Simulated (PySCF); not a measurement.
# BLYP/cc-pVDZ run of C2H4Cl2 (1,1-dichloroethane)

What is the energy change on altering one bond length of C2H4Cl2 (1,1-dichloroethane) at BLYP/cc-pVDZ? Input form: a Python script.

Program for the calculation: PySCF 2.14.0.

1 further run of the same task is left out (set aside as unsound or not needed).

**What was measured.**

From NIST CCCBDB, for the gas: dipole moment 2.06 D.

How close the calculation comes is told below.

## 1. The structure to begin with

The species is C2H4Cl2 (8 atoms), meant as a singlet with charge 0. As SMILES, `CC(Cl)Cl`. Geometry: relaxed at PBE0-D4/def2-TZVP.

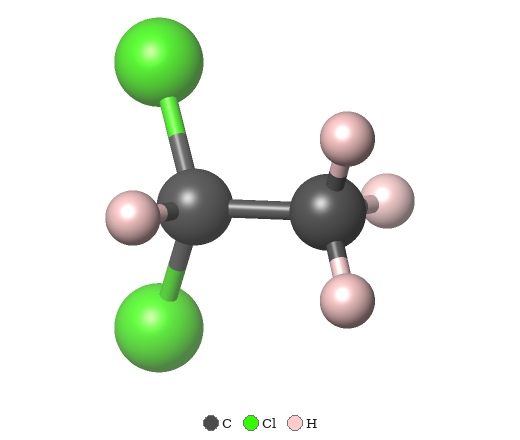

Viewed from a chosen angle; carbon dark grey, chlorine green, hydrogen pink.

## 2. The energy at BLYP/cc-pVDZ

Contents of job.py:

```python
from pyscf import gto, dft

mol = gto.Mole()
mol.atom = '''
C      0.402549     1.508228    -0.004006
C     -0.351357    -1.219667     0.248990
Cl     2.093439    -3.242184    -0.852210
Cl    -3.207886    -1.828707    -1.409188
H      0.736181     1.980055    -1.981283
H     -1.101824     2.713344     0.729415
H      2.129967     1.851667     1.069075
H     -0.701051    -1.762718     2.199188
'''
mol.basis = 'cc-pvdz'
mol.verbose = 3
mol.unit = 'bohr'
mol.charge = 0
mol.max_memory = 1860
mol.build()

ks = dft.RKS(mol)
ks.xc = 'blyp'
ks.grids.level = 5
ks.conv_tol = 1e-10
ks.kernel()
if not ks.converged:
    ks = ks.newton().run(ks.mo_coeff, ks.mo_occ)

etot = ks.e_tot
print(f'total energy: {etot:.8f} hartree')
```

Launch:

```bash
$ OMP_NUM_THREADS=1 python job.py
```

Standard output:

```text
converged SCF energy = -998.967171179886
total energy: -998.96717118 hartree
```

Run time: 22 s. Hardware: 1 thread of Intel Xeon at 2.70GHz, shared host; peak memory 0.43 GiB.

## 3. The distorted shape at the same level

Contents of input.py:

```python
from pyscf import gto, dft

mol = gto.M(
    atom='''
C       -0.061233       0.743594      -0.172487
C       -0.460183      -0.699946      -0.038607
Cl       0.833547      -1.770216      -0.621337
Cl      -1.971793      -1.022236      -0.916077
H        0.115317       0.993274      -1.218817
H       -0.857313       1.381314       0.215623
H        1.127130       0.979860       0.565730
H       -0.645233      -0.987316       0.993393
''',
    basis='cc-pvdz',
    verbose=4,
    max_memory=1860,
    spin=0,
)

ks = dft.RKS(mol)
ks.xc = 'blyp'
ks.conv_tol = 1e-10
ks.grids.level = 5
ks.kernel()
if not ks.converged:
    ks = ks.newton().run(ks.mo_coeff, ks.mo_occ)

etot = ks.e_tot
print('E(%s) = %.9f' % ('BLYP', etot))
```

Launch:

```bash
$ OMP_NUM_THREADS=1 python input.py
```

Standard output:

```text
PySCF version 2.14.0

[INPUT] num. atoms = 8
[INPUT] num. electrons = 50
[INPUT] charge = 0
[INPUT] spin (= nelec alpha-beta = 2S) = 0
[INPUT] symmetry False subgroup None
[INPUT] Mole.unit = angstrom
[INPUT] Symbol           X                Y                Z      unit          X                Y                Z       unit  Magmom
[INPUT]  1 C     -0.061233000000   0.743594000000  -0.172487000000 AA   -0.115713599785   1.405189007870  -0.325953190048 Bohr   0.0
[INPUT]  2 C     -0.460183000000  -0.699946000000  -0.038607000000 AA   -0.869619837181  -1.322706241985  -0.072956656491 Bohr   0.0
[INPUT]  3 Cl     0.833547000000  -1.770216000000  -0.621337000000 AA    1.575175541953  -3.345223421323  -1.174156761059 Bohr   0.0
[INPUT]  4 Cl    -1.971793000000  -1.022236000000  -0.916077000000 AA   -3.726148744335  -1.931746074671  -1.731134639013 Bohr   0.0
[INPUT]  5 H      0.115317000000   0.993274000000  -1.218817000000 AA    0.217917547506   1.877015826651  -2.303230325964 Bohr   0.0
[INPUT]  6 H     -0.857313000000   1.381314000000   0.215623000000 AA   -1.620086773029   2.610305152027   0.407468416157 Bohr   0.0
[INPUT]  7 H      1.127130000000   0.979860000000   0.565730000000 AA    2.129967006781   1.851667040416   1.069074760450 Bohr   0.0
[INPUT]  8 H     -0.645233000000  -0.987316000000   0.993393000000 AA   -1.219313656531  -1.865756838401   1.877240704060 Bohr   0.0

nuclear repulsion = 208.578581201824
number of shells = 32
number of NR pGTOs = 162
number of NR cGTOs = 84
basis = cc-pvdz
ecp = {}

******** <class 'pyscf.dft.rks.RKS'> ********
method = RKS
initial guess = minao
damping factor = 0
level_shift factor = 0
DIIS = <class 'pyscf.scf.diis.CDIIS'>
diis_start_cycle = 1
diis_space = 8
diis_damp = 0
SCF conv_tol = 1e-10
SCF conv_tol_grad = None
SCF max_cycles = 50
direct_scf = True
direct_scf_tol = 1e-13
XC library pyscf.dft.libxc version 7.0.0
    S. Lehtola, C. Steigemann, M. J.T. Oliveira, and M. A.L. Marques.,  SoftwareX 7, 1–5 (2018)
XC functionals = blyp
    A. D. Becke.,  Phys. Rev. A 38, 3098 (1988)
    C. Lee, W. Yang, and R. G. Parr.,  Phys. Rev. B 37, 785 (1988)
    B. Miehlich, A. Savin, H. Stoll, and H. Preuss.,  Chem. Phys. Lett. 157, 200 (1989)
radial grids:
    Treutler-Ahlrichs [JCP 102, 346 (1995); DOI:10.1063/1.469408] (M4) radial grids

becke partition: Becke, JCP 88, 2547 (1988); DOI:10.1063/1.454033
pruning grids: <function nwchem_prune>
grids dens level: 5
symmetrized grids: False
atomic radii adjust function: <function treutler_atomic_radii_adjust>
small_rho_cutoff = 0
Set gradient conv threshold to 1e-05
Initial guess from minao.
tot grids = 266216
init E= -999.098605524502
  HOMO = -0.30709909786917  LUMO = -0.0487721722335266  gap/eV = 7.02943
cycle= 1 E= -998.898624659081  delta_E=  0.2  |g|= 0.358  |ddm|= 2.55
  HOMO = -0.212880225971704  LUMO = -0.0118471763936547  gap/eV = 5.47039
cycle= 2 E= -998.848807626914  delta_E= 0.0498  |g|= 0.563  |ddm|= 0.884
  HOMO = -0.243888013029669  LUMO = -0.0148706095518003  gap/eV = 6.23188
cycle= 3 E= -998.933932896084  delta_E= -0.0851  |g|= 0.0773  |ddm|= 0.526
  HOMO = -0.25254005968354  LUMO = -0.0250960833101899  gap/eV = 6.18907
cycle= 4 E= -998.935279816853  delta_E= -0.00135  |g|= 0.0297  |ddm|= 0.0896
  HOMO = -0.25230195668111  LUMO = -0.023017047480014  gap/eV = 6.23916
cycle= 5 E= -998.935481522293  delta_E= -0.000202  |g|= 0.0121  |ddm|= 0.0344
  HOMO = -0.25146169167886  LUMO = -0.0228154825797904  gap/eV = 6.22178
cycle= 6 E= -998.935521403175  delta_E= -3.99e-05  |g|= 0.00164  |ddm|= 0.0128
  HOMO = -0.251637791223168  LUMO = -0.0228699486956696  gap/eV = 6.22509
cycle= 7 E= -998.935522172882  delta_E= -7.7e-07  |g|= 0.000319  |ddm|= 0.00196
  HOMO = -0.251638850769217  LUMO = -0.0228849101956956  gap/eV = 6.22471
cycle= 8 E= -998.935522201091  delta_E= -2.82e-08  |g|= 7.91e-05  |ddm|= 0.000463
  HOMO = -0.25163768409573  LUMO = -0.0228823442469492  gap/eV = 6.22475
cycle= 9 E= -998.935522202734  delta_E= -1.64e-09  |g|= 3.26e-05  |ddm|= 0.000137
  HOMO = -0.251637970829316  LUMO = -0.0228840870415778  gap/eV = 6.22471
cycle= 10 E= -998.93552220306  delta_E= -3.26e-10  |g|= 5.57e-06  |ddm|= 4.58e-05
  HOMO = -0.251638002783996  LUMO = -0.0228838519022325  gap/eV = 6.22472
cycle= 11 E= -998.935522203069  delta_E= -8.87e-12  |g|= 2.07e-06  |ddm|= 7.59e-06
  HOMO = -0.251637862280379  LUMO = -0.0228838902602813  gap/eV = 6.22471
Extra cycle  E= -998.93552220307  delta_E= -1.14e-12  |g|= 2.89e-06  |ddm|= 4.44e-06
converged SCF energy = -998.93552220307
E(BLYP) = -998.935522203
```

Run time: 22 s. Hardware: 1 thread of Intel Xeon at 2.70GHz, shared host; peak memory 0.43 GiB.

## 4. Outcome

At BLYP/cc-pVDZ:

```
                                                         quantity          value
                                        first shape: total energy  -998.96717 Eh
                                       first shape: dipole moment         1.92 D
                                         first shape: HOMO energy       -6.84 eV
                                         first shape: LUMO energy       -0.56 eV
                                       first shape: HOMO–LUMO gap        6.28 eV
                                    distorted shape: total energy  -998.93552 Eh
                                   distorted shape: dipole moment         1.73 D
                                     distorted shape: HOMO energy       -6.85 eV
                                     distorted shape: LUMO energy       -0.62 eV
                                   distorted shape: HOMO–LUMO gap        6.22 eV
energy change with the C1–H7 bond stretched from 1.091 to 1.419 Å       0.861 eV
```

**Reading.** With the C1–H7 bond stretched from 1.091 to 1.419 Å the energy rises by 0.86 eV (83.1 kJ/mol). The first shape isn't relaxed at this level, so the change isn't measured from a minimum. The measured dipole moment is 2.06 D (NIST CCCBDB); the computed value is 0.14 D (7 %) too low.
